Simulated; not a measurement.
# K vacancy in K₂SO₄: how the atoms around it move

A K vacancy in K₂SO₄, a crystal with space group C2/c: charge state −1, in a supercell of 55 atoms. The atoms were relaxed with PBEsol.

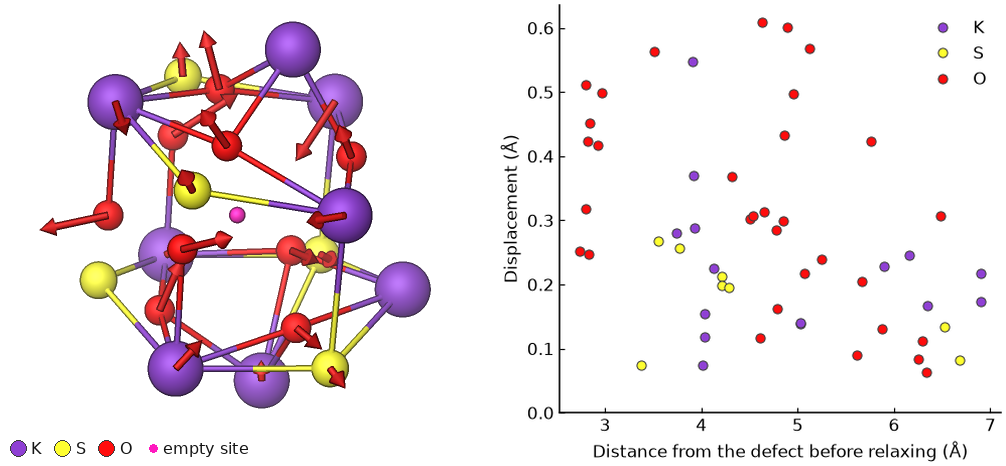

Left: the surroundings of the defect before relaxing, with arrows 3 times as long as the displacements. Right: how far each atom moves.

The nearest neighbours of the empty site are eight O. Some of them move toward it and others away: O from 2.74–2.97 Å to 2.42–3.31 Å. One S and one K from farther out come as near as that, 3.39 Å away. The largest displacement is 0.61 Å; beyond 4.9 Å, half the shortest distance between a defect and its periodic image, no atom moves by more than 0.57 Å.

The run (relaxation of atoms, PBEsol, K15S8O32, 55 atoms, charge -1, k-mesh 1×1×1, cutoff 420 eV) took 2.9 min on 4 threads of Arm Neoverse V2, shared host.
